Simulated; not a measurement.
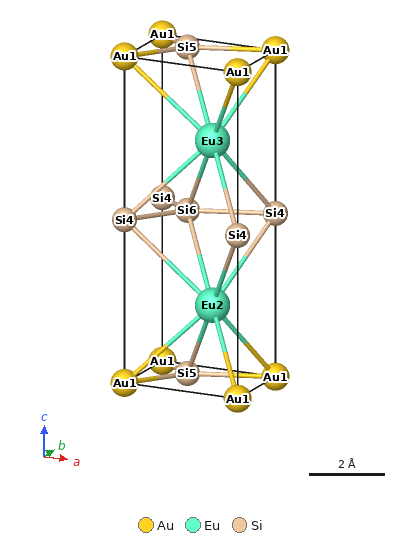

Fig. 1: The input geometry (ball-and-stick view of the cell of the calculation, seen slightly off an axis; atoms are numbered from 1 in the order of the input). An atom can appear more than once, as a periodic image.

## Run report: Eu$_{2}$AuSi$_{3}$, single-point calculation

The run: single-point calculation of Eu$_{2}$AuSi$_{3}$ (P-6m2, 6 atoms in the cell). Method and program: DFT PBEsol, scalar-relativistic, plane waves, PAW, spin-polarised.

The structure derives from a Materials Project entry. Figures and captions count atoms from 1; the log counts them from 0 in places.

The input:
```yaml
crystal:
  lattice:
    - [4.23893619, 0.0, 0.0]
    - [-2.11946809, 3.67102642, 0.0]
    - [0.0, 0.0, 8.90351411]
  atoms:
    - { symbol: Au, position: [0.0, 0.0, 0.0] }
    - { symbol: Eu, position: [0.6666666667, 0.3333333333, 0.247867], spin: 7.0 }
    - { symbol: Eu, position: [0.6666666667, 0.3333333333, 0.752133], spin: 7.0 }
    - { symbol: Si, position: [0.0, 0.0, 0.5] }
    - { symbol: Si, position: [0.3333333333, 0.6666666667, 0.0] }
    - { symbol: Si, position: [0.3333333333, 0.6666666667, 0.5] }
basis:
  ecutwfc: 420
kpoints:
  mp_grid: { grid: [6, 6, 2] }
hamiltonian:
  xc: pbesol
scf:
  occupations: { method: gaussian, width: 0.1 }
  lower_state_search: "off"
output:
  forces: true
  stress: true
  eigenvalues: true
  populations: true
  hubbard: { sites: [{ species: Eu, l: f }] }
magnetization:
  spin_polarized: true
```

Hardware: 8 threads of Arm Neoverse V2, 24 GiB of memory available, shared host.

Command:
```bash
dft run input.yaml --threads 8 --pin off --max-ram 14336MiB --backend cpu --events-out ev --progress --plain --runs-dir out
```

What the program printed:
```
Eu: projections on atomic orbitals take those of the free atom [Kr 4d10] 4f7 5s2 5p6 5d0 6s2, of charge +0.00 (hamiltonian.pseudopotentials.projection_atoms); the dataset's partial waves leave at most 1.0e-3 of an orbital's norm unspanned inside its sphere
Engine: dft, aarch64-unknown-linux-gnu
Pseudopotentials: kind: paw
Pseudopotential: Au, paw, valence charge 19, recommended cutoff 420 eV (normal), Au.paw
Pseudopotential: Eu, paw, valence charge 17, recommended cutoff 420 eV (normal), Eu.paw
Pseudopotential: Si, paw, valence charge 4, recommended cutoff 420 eV (normal), Si.paw
Functional definition: PBEsol
  exchange = pbesol_x
  correlation = pbesol_c
Crystal: 6 atoms, lattice volume = 138.550 Å³
Basis set: ecut = 420 eV, 2699 PW (Γ), exchange–correlation on 60×60×120 points (8 copies of the dense FFT grid, shifted against one another)
Bands: 48, of which v1, the nominal top of the filled ones, is band 33 counted from 1 (32 counted from 0)
Symmetry: 12 space group operations
Space group: P-6m2 (ITA 187), of the structure as read, at distance tolerance 5.2e-5 Å
Magnetic group: BNS 187.209 (UNI 1439), of the structure as read, at distance tolerance 5.2e-5 Å
k-points: 14 of 72 (time reversal used)
Non-local potential: Au, projectors of the file, l = 0: 3, l = 1: 2, l = 2: 2, l = 3: 1
Non-local potential: Eu, projectors of the file, l = 0: 3, l = 1: 2, l = 2: 2, l = 3: 3
Non-local potential: Si, projectors of the file, l = 0: 2, l = 1: 2, l = 2: 2
PAW form: soft (Blöchl's): semilocal exchange-correlation on the pseudo side does not see the compensation charge
PAW frozen core: Au, regenerated for the run's functional, and the local potential with it (the file was generated under x = pbe(κ = 0.804, μ = 0.2195149727645171), c = pbe(β = 0.06672455060314922))
PAW frozen core: Eu, regenerated for the run's functional, and the local potential with it (the file was generated under x = pbe(κ = 0.804, μ = 0.2195149727645171), c = pbe(β = 0.06672455060314922))
PAW frozen core: Si, regenerated for the run's functional, and the local potential with it (the file was generated under x = pbe(κ = 0.804, μ = 0.2195149727645171), c = pbe(β = 0.06672455060314922))
PAW one-centre angular grid: Au, 590 points (default); XC on 64 Gauss nodes
PAW one-centre angular grid: Eu, 590 points (default); XC on 64 Gauss nodes
PAW one-centre angular grid: Si, 110 points (default); XC on 64 Gauss nodes
Initial density: superposition of atomic densities (chi_scale 0.1, normalization cell, long waves kept (reshape's long-wave potential 0.61 eV rms))
Starting moments: Σ|m| = 14 μB on 2 of 6 sites
Initial wavefunctions: pseudopotential atomic-orbital guess
Functional: x = pbesol(κ = 0.804, μ = 0.12345679012345678), c = pbesol(β = 0.046)
SCF iter   1: F=—  HF=-32214.758363 eV  |F-HF|=—  |Δ(HF+E_count)|=         —  Δρ=2.77e-1 (↑2.77e-1 ↓1.35e-1)  dr2=3.27e2  dr2_m=2.70e1  M=12.191 μB ∫|m|=12.300 μB  β_m=0.30  ethr=3.10e-3  ⟨swp⟩=6.4  Hψ=5468  notcnv=0
preconditioner: auto → Kerker (q_TF=auto, 2.405 Å⁻¹)  [metal: Δε(μ)=0.010 eV  Ē_g=8.619 eV  σ=0.100 eV  W_gap=0.05  n_scr=36 (ndim 8)  ℏωp=23.0 eV  f_vac=0.000  D(μ)=29.31/eV (n_scr^D=526)]
spin=Collinear: Kerker preconditioning applied to the charge; magnetization (m = ρ↑ − ρ↓) channel mixes plain (no charge-response kernel on spin).
SCF iter   2: F=—  HF=-32220.915342 eV  |F-HF|=—  |Δ(HF+E_count)|=    6.16e0  Δρ=3.77e-1 (↑3.77e-1 ↓1.78e-1)  dr2=4.17e2  dr2_m=1.66e1  M=6.183 μB ∫|m|=6.316 μB  β_m=0.30  ethr=3.10e-3  ⟨swp⟩=7.7  Hψ=4729  notcnv=0  defer=58
SCF iter   3: F=—  HF=-32205.454201 eV  |F-HF|=—  |Δ(HF+E_count)|=    1.55e1  Δρ=2.56e-1 (↑2.56e-1 ↓8.02e-2)  dr2=5.31e1  dr2_m=3.49e1  M=12.732 μB ∫|m|=12.863 μB  β_m=1.00  ethr=3.10e-3  ⟨swp⟩=5.4  Hψ=4234  notcnv=0  defer=86
SCF iter   4: F=—  HF=-32201.050302 eV  |F-HF|=—  |Δ(HF+E_count)|=    4.40e0  Δρ=1.32e-1 (↑1.32e-1 ↓7.29e-2)  dr2=7.13e0  dr2_m=1.32e1  M=14.417 μB ∫|m|=14.485 μB  β_m=1.00  ethr=3.10e-3  ⟨swp⟩=3.9  Hψ=3008  notcnv=0  defer=86
SCF iter   5: F=—  HF=-32197.067517 eV  |F-HF|=—  |Δ(HF+E_count)|=    3.98e0  Δρ=2.90e-2 (↑2.90e-2 ↓6.47e-3)  dr2=1.25e0  dr2_m=3.38e-1  M=14.230 μB ∫|m|=14.306 μB  β_m=1.00  ethr=3.10e-3  ⟨swp⟩=3.6  Hψ=2837  notcnv=0  defer=99
SCF iter   6: F=—  HF=-32200.814553 eV  |F-HF|=—  |Δ(HF+E_count)|=    3.75e0  Δρ=2.32e-2 (↑2.32e-2 ↓5.21e-3)  dr2=5.67e-1  dr2_m=2.20e-1  M=13.316 μB ∫|m|=13.569 μB  β_m=0.30  ethr=1.93e-3  ⟨swp⟩=4.1  Hψ=3389  notcnv=0  defer=104
Mixer restart at iter 6: flushing history
spin-set hold released at iteration 6 (site moments contracting): the magnetisation degrees of freedom join the quasi-Newton model from the next iteration; the mixer history was flushed
SCF iter   7: F=—  HF=-32202.578783 eV  |F-HF|=—  |Δ(HF+E_count)|=    1.76e0  Δρ=2.81e-2 (↑2.81e-2 ↓4.71e-3)  dr2=1.37e0  dr2_m=1.99e-1  M=14.221 μB ∫|m|=14.321 μB  β_m=0.65  ethr=8.72e-4  ⟨swp⟩=3.4  Hψ=2559  notcnv=0  defer=106
SCF iter   8: F=—  HF=-32204.450056 eV  |F-HF|=—  |Δ(HF+E_count)|=    1.87e0  Δρ=8.79e-2 (↑8.79e-2 ↓7.31e-3)  dr2=9.85e0  dr2_m=2.67e0  M=12.464 μB ∫|m|=12.638 μB  β_m=0.39  ethr=8.72e-4  ⟨swp⟩=5.0  Hψ=4070  notcnv=0  defer=112  recentre
SCF iter   9: F=—  HF=-32204.095174 eV  |F-HF|=—  |Δ(HF+E_count)|=   3.55e-1  Δρ=1.08e-2 (↑1.08e-2 ↓2.64e-3)  dr2=2.42e-1  dr2_m=2.60e-2  M=13.898 μB ∫|m|=14.053 μB  β_m=0.45  ethr=8.72e-4  ⟨swp⟩=4.6  Hψ=3348  notcnv=0  defer=106
SCF iter  10: F=—  HF=-32204.184445 eV  |F-HF|=—  |Δ(HF+E_count)|=   8.93e-2  Δρ=1.71e-3 (↑1.34e-3 ↓1.71e-3)  dr2=7.61e-3  dr2_m=1.87e-3  M=13.655 μB ∫|m|=13.881 μB  β_m=0.72  ethr=3.73e-4  ⟨swp⟩=2.8  Hψ=2117  notcnv=0  defer=100
SCF iter  11: F=—  HF=-32204.188175 eV  |F-HF|=—  |Δ(HF+E_count)|=   3.73e-3  Δρ=1.61e-3 (↑1.61e-3 ↓5.17e-4)  dr2=2.96e-3  dr2_m=1.16e-3  M=13.529 μB ∫|m|=13.838 μB  β_m=0.86  ethr=1.17e-5  ⟨swp⟩=2.8  Hψ=2261  notcnv=0  defer=100
SCF iter  12: F=—  HF=-32204.188804 eV  |F-HF|=—  |Δ(HF+E_count)|=   6.29e-4  Δρ=2.30e-3 (↑2.30e-3 ↓2.69e-4)  dr2=7.42e-3  dr2_m=1.75e-3  M=13.488 μB ∫|m|=13.826 μB  β_m=0.77  ethr=4.56e-6  ⟨swp⟩=1.6  Hψ=1432  notcnv=0  defer=100  recentre
SCF iter  13: F=—  HF=-32204.188464 eV  |F-HF|=—  |Δ(HF+E_count)|=   3.40e-4  Δρ=9.59e-4 (↑9.59e-4 ↓1.18e-4)  dr2=1.39e-3  dr2_m=3.02e-4  M=13.507 μB ∫|m|=13.844 μB  β_m=0.60  ethr=4.56e-6  ⟨swp⟩=1.1  Hψ=1262  notcnv=0  defer=100
SCF iter  14: F=—  HF=-32204.188387 eV  |F-HF|=—  |Δ(HF+E_count)|=   7.72e-5  Δρ=1.12e-4 (↑1.12e-4 ↓3.24e-5)  dr2=3.92e-5  dr2_m=3.92e-6  M=13.517 μB ∫|m|=13.856 μB  β_m=0.71  ethr=2.13e-6  ⟨swp⟩=1.0  Hψ=1245  notcnv=0  defer=100
SCF iter  15: F=—  HF=-32204.188392 eV  |F-HF|=—  |Δ(HF+E_count)|=   5.58e-6  Δρ=4.75e-5 (↑4.75e-5 ↓1.24e-5)  dr2=4.77e-6  dr2_m=5.63e-7  M=13.522 μB ∫|m|=13.859 μB  β_m=0.82  ethr=6.03e-8  ⟨swp⟩=1.5  Hψ=1474  notcnv=0  defer=100
SCF iter  16: F=—  HF=-32204.188392 eV  |F-HF|=—  |Δ(HF+E_count)|=   2.00e-7  Δρ=1.57e-5 (↑1.57e-5 ↓3.69e-6)  dr2=5.18e-7  dr2_m=7.05e-8  M=13.521 μB ∫|m|=13.858 μB  β_m=0.85  ethr=7.34e-9  ⟨swp⟩=1.5  Hψ=1391  notcnv=0  defer=100
iter 17 met the thresholds in force, and the SCF goes on: an eigenvalue changes by 0.52 meV, over its tolerance of 0.50 meV (output.eigenvalues, Limitations)
SCF iter  17: F=-32204.188392 eV  HF=-32204.188392 eV  |F-HF|=2.33e-8  |Δ(HF+E_count)|=   2.98e-8  Δρ=4.12e-6 (↑4.12e-6 ↓1.48e-6)  dr2=3.07e-8  dr2_m=5.24e-9  M=13.521 μB ∫|m|=13.858 μB  β_m=0.88  ethr=1.54e-10  ⟨swp⟩=13.7  Hψ=7842  notcnv=0
SCF iter  18: F=-32204.188392 eV  HF=-32204.188392 eV  |F-HF|=4.45e-9  |Δ(HF+E_count)|=   1.75e-9  Δρ=1.66e-6 (↑1.66e-6 ↓5.70e-7)  dr2=4.99e-9  dr2_m=9.20e-10  M=13.521 μB ∫|m|=13.858 μB  ethr=4.72e-11  ⟨swp⟩=2.2  Hψ=3867  notcnv=0
SCF 1 converged in 18 iterations: F = -32204.188392 eV  dr2 = 4.99e-9
  greatest PAW one-centre occupation: 1.001 electrons in one spin orbital (limit 2), on the Au atom at site 0 (counted from 0), in its partial waves of l = 0
```

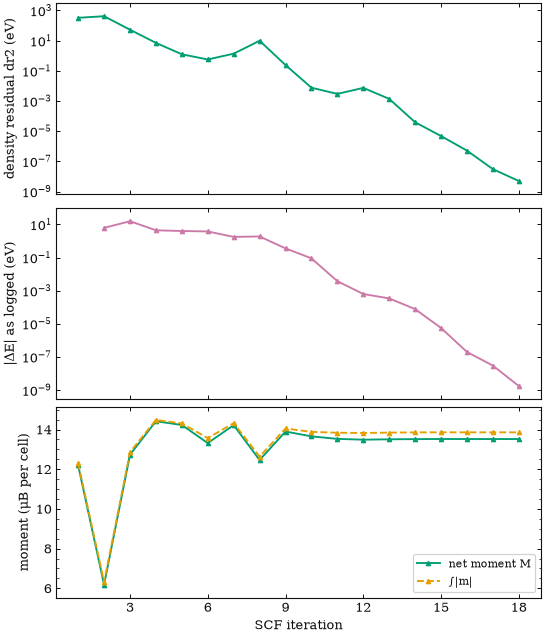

Fig. 2: Convergence of the self-consistent field: density residual dr2, size of the energy change and magnetic moment against the SCF iteration. The residual falls unevenly and jumps up by a factor of two or more 3 times on the way down. The net moment goes from 12.2 to 13.5 μB per cell, with excursions between 6.2 and 14.4 on the way.

```
SCF converged after 18 iterations
an eigenvalue changed by more than its tolerance at an iteration that met the thresholds in force, so the SCF went on 1 time: the last check found none over its tolerance
Magnetization: 13.5211 μB (39.2605 up, 25.7395 down)
Absolute magnetization: 13.8585 μB (∫|ρ↑−ρ↓|, with the PAW one-centre terms)
Spin contamination: 0.2241 ħ² per cell (⟨S²⟩ above its minimum at these occupations)
Per-site moments (μB) at R_I (Å): [(-0.031161833878756616, 1.0095322662646675), (6.678406297147443, 1.359366093939958), (6.678406297147448, 1.359366093939958), (-0.0140950243059915, 1.0095322662646675), (-0.057390595227728256, 1.0095322662646675), (-0.01130800308470621, 1.0095322662646675)]
Free energy (F): -32204.188392 eV
Harris-Foulkes:  -32204.188392 eV  (|F-HF|=4.45e-9)
Internal energy: -32204.154616 eV  (E = F + TS)
E sigma→0 (E₀):  -32204.171504 eV
Entropy (-TS):   -0.033776 eV (-5.629 meV/atom)
Fermi energy:    10.857607 eV
--- Per-component energies (eV) ---
  E_band       = -360.972042
  E_kinetic    = 1432.183321
  E_local      = -7723.631883  (includes V_loc(G=0)·N_el)
  E_nonlocal   = 1083.368418
  E_hartree    = 3237.303078
  E_xc         = -747.042741
  E_vxc        = -825.650638  (∫ρ·V_xc dr)
  E_paw        = -23624.716874  (= ΣΔE_a)
  E_vpaw       = -801.855438  (= ΣTr[D̂ρ^β])
  E_aug_tail   = 0.001381  (compensation charges beyond the density's cutoff)
  E_ewald      = -5863.197138
  E_core_change = 1.577823  (= ΣΔE_core)
  E_smearing   = -0.033776  (= −TS)
  E_closure    = -0.000000  (closes the sum)
  Σ components = -32204.188392   (vs F -32204.188392, Δ=0.00e0)
--- Forces (eV/Å), atoms counted from 1 ---
  atom   1  Au    -0.00000000    -0.00000000     0.00000000
  atom   2  Eu     0.00000000     0.00000000    -0.02272449
  atom   3  Eu     0.00000000     0.00000000     0.02272449
  atom   4  Si     0.00000000     0.00000000     0.00000000
  atom   5  Si     0.00000000     0.00000000     0.00000000
  atom   6  Si     0.00000000    -0.00000000     0.00000000
  max |Σ_I F_I| component: 1.18e-16 eV/Å
--- Stress (GPa, compression-positive) ---
       -5.388290       0.000000       0.000000
        0.000000      -5.388290       0.000000
        0.000000       0.000000      -5.164101
  P = ⅓ Tr σ = -5.3136 GPa (-53.136 kbar)
--- Band table (eV; the first three rows and the last of 28) ---
  k-point 0 ↑: bands = ["-95.3672", "-46.7750", "-46.7750", "-46.6233", "-30.2769", "-30.2747", "-9.1032", "-8.9910", "-8.9130", "-8.9130", "-8.9056", "-8.9056", "0.1302", "1.7233", "5.0679", "5.0679", "6.2348", "6.2348", "6.2647", "6.3833", "8.4861", "8.4861", "9.5408", "9.6231", "10.4234", "10.4234", "10.4393", "10.4496", "10.5292", "10.5292", "10.5306", "10.5306", "10.5784", "10.5784", "10.6009", "10.6013", "10.6805", "10.8171", "11.1113", "11.4398", "11.4398", "12.4637", "12.4637", "12.9521", "12.9521", "13.4433", "14.0492", "14.4235"]
  k-point 1 ↑: bands = ["-95.3672", "-46.7750", "-46.7750", "-46.6233", "-30.2760", "-30.2757", "-9.0483", "-9.0473", "-8.9095", "-8.9095", "-8.9091", "-8.9091", "0.1919", "1.6070", "5.0691", "5.0691", "5.9525", "6.2314", "6.2314", "7.6378", "8.0753", "8.4999", "8.4999", "9.6254", "10.4138", "10.4268", "10.4268", "10.4637", "10.4694", "10.4694", "10.5647", "10.5647", "10.5843", "10.6011", "10.6011", "10.6426", "10.6426", "10.6988", "11.5214", "11.5214", "11.8926", "11.8926", "12.5630", "12.5877", "13.7533", "13.7533", "13.9373", "14.0750"]
  k-point 2 ↑: bands = ["-95.3672", "-46.7752", "-46.7750", "-46.6232", "-30.2752", "-30.2731", "-9.0894", "-8.9851", "-8.9587", "-8.9467", "-8.9229", "-8.9156", "0.4055", "1.9410", "5.0420", "5.2244", "5.9957", "6.2263", "6.2941", "6.6471", "6.9419", "8.1015", "9.6005", "9.9460", "10.2424", "10.4087", "10.4386", "10.4649", "10.5143", "10.5355", "10.5440", "10.5614", "10.5665", "10.5684", "10.5896", "10.6216", "10.6942", "10.7551", "10.9872", "11.3370", "11.5774", "11.8400", "12.6976", "13.0149", "13.2311", "13.7399", "14.2187", "14.3957"]
  k-point 13 ↓: bands = ["-95.3835", "-46.7963", "-46.7961", "-46.6398", "-27.2797", "-27.2796", "-6.8407", "-6.8329", "-6.8324", "-6.8312", "-6.8048", "-6.8017", "2.7591", "2.7643", "3.0192", "5.3974", "5.7304", "5.8425", "5.9622", "6.4415", "6.6757", "7.4067", "8.3143", "9.4481", "9.5084", "10.8092", "11.5883", "13.8417", "13.9804", "14.0953", "14.2186", "14.6311", "14.6880", "14.8846", "15.0308", "15.0434", "15.0554", "15.0904", "15.1275", "15.1926", "15.1931", "15.3481", "15.4284", "15.4798", "15.4845", "15.5551", "15.7216", "15.7356"]
--- Löwdin populations: 6 sites ---
  site symbol       q [e]    m [muB]
     0     Au     18.2961    -0.0310
     1     Eu     16.9613     6.8646
     2     Eu     16.9613     6.8646
     3     Si      4.0218    -0.0252
     4     Si      4.4367    -0.1498
     5     Si      3.9997    -0.0223
  spilling = 0.004969 (of n_electrons = 65.000000)
--- Occupation matrices: 2 shells (Löwdin-built; ε = 2.00e-2, provisional) ---
  Eu1 f_4F: site group C3v (3m)
  Eu1 f_4F up     Tr n = 6.7268  λ = 0.949 0.949 0.951 0.962 0.962 0.973 0.981  [7× z3 0.14 E(0.57)]
  Eu1 f_4F dn     Tr n = 0.0318  λ = 0.002 0.004 0.004 0.004 0.005 0.006 0.006  [7× z3 0.14 E(0.57)]
  Eu2 f_4F: site group C3v (3m)
  Eu2 f_4F up     Tr n = 6.7268  λ = 0.949 0.949 0.951 0.962 0.962 0.973 0.981  [7× z3 0.14 E(0.57)]
  Eu2 f_4F dn     Tr n = 0.0318  λ = 0.002 0.004 0.004 0.004 0.005 0.006 0.006  [7× z3 0.14 E(0.57)]
  Tr n, λ and their labels are of the run-group-symmetrised matrices; stabiliser: 12 of 24 elements of G0×{1,Θ} (closed), max defect 5.0e-15 at τ = 4.2e-3
```

File populations.tsv:
```
# site	symbol	l	j	q_up	q_dn
# orbitals = lowdin
# n_electrons = 65.000000
# spilling = 0.004969
# projection_atom_Eu: [Kr 4d10] 4f7 5s2 5p6 5d0 6s2
0	Au	0_5S	-	0.983195	0.982979
0	Au	0_6S	-	0.417489	0.428034
0	Au	1_5P	-	2.993407	2.993335
0	Au	2_5D	-	4.738499	4.759205
1	Eu	0_5S	-	0.976573	0.980483
1	Eu	0_6S	-	0.226421	0.206244
1	Eu	1_5P	-	2.992484	2.989209
1	Eu	2_5D	-	0.990753	0.840657
1	Eu	3_4F	-	6.726760	0.031753
2	Eu	0_5S	-	0.976573	0.980483
2	Eu	0_6S	-	0.226421	0.206244
2	Eu	1_5P	-	2.992484	2.989209
2	Eu	2_5D	-	0.990753	0.840657
2	Eu	3_4F	-	6.726760	0.031753
3	Si	0_3S	-	0.607304	0.619892
3	Si	1_3P	-	1.391009	1.403585
4	Si	0_3S	-	0.652371	0.673377
4	Si	1_3P	-	1.491113	1.619865
5	Si	0_3S	-	0.610122	0.623283
5	Si	1_3P	-	1.378571	1.387706
```

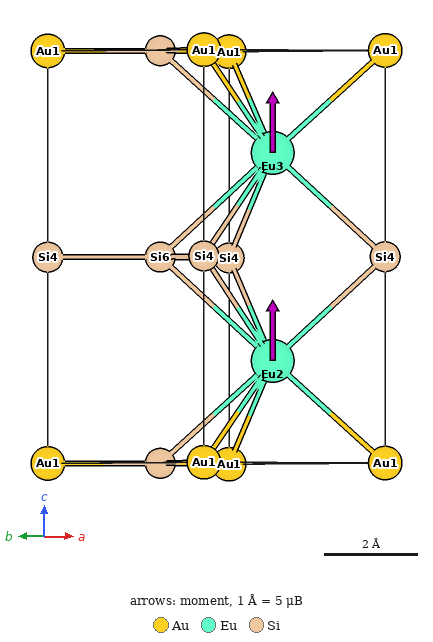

Fig. 3: Magnetic moments of the sites as pink arrows (ball-and-stick view of the cell of the calculation, seen at an oblique angle; atoms are numbered from 1 in the order of the input); small moments hardly show. The run is collinear, so the axis drawn is arbitrary. Site moments: Eu2, Eu3 (6.68 μB); Si5 (−0.06 μB). They are counted near the atoms and needn't add up to the moment of the cell.

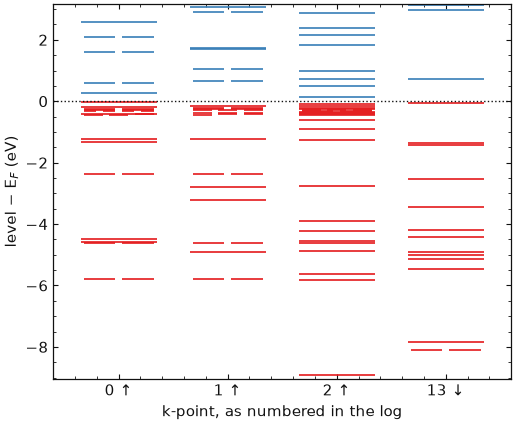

Fig. 4: Kohn–Sham levels near the Fermi level (dotted) at the few k-points that the log prints; levels within 0.02 eV of each other stand side by side. The system is metallic on the full mesh.

Results in brief:

| quantity | value |
| --- | --- |
| outcome | converged |
| space group (tolerance 0.01 Å) | P-6m2 (187) |
| electrons treated | 65 |
| free energy | −32204.1884 eV |
| Fermi energy | 10.858 eV |
| gap on the k-point mesh | none (metallic) |
| net moment of the cell | 13.52 μB |
| integrated absolute moment | 13.86 μB |
| pressure | −5.31 GPa |
| largest force (length of the vector) | 0.023 eV/Å |
| wall time | 6.4 s (CPU time 45 s) |
| peak memory | 0.67 GiB |

Notes:

The electronic state found may not be the lowest one. Spin–orbit coupling is left out, which matters for Au. The cell is under a tension of 5.3 GPa at this level, so it is not at its equilibrium volume.
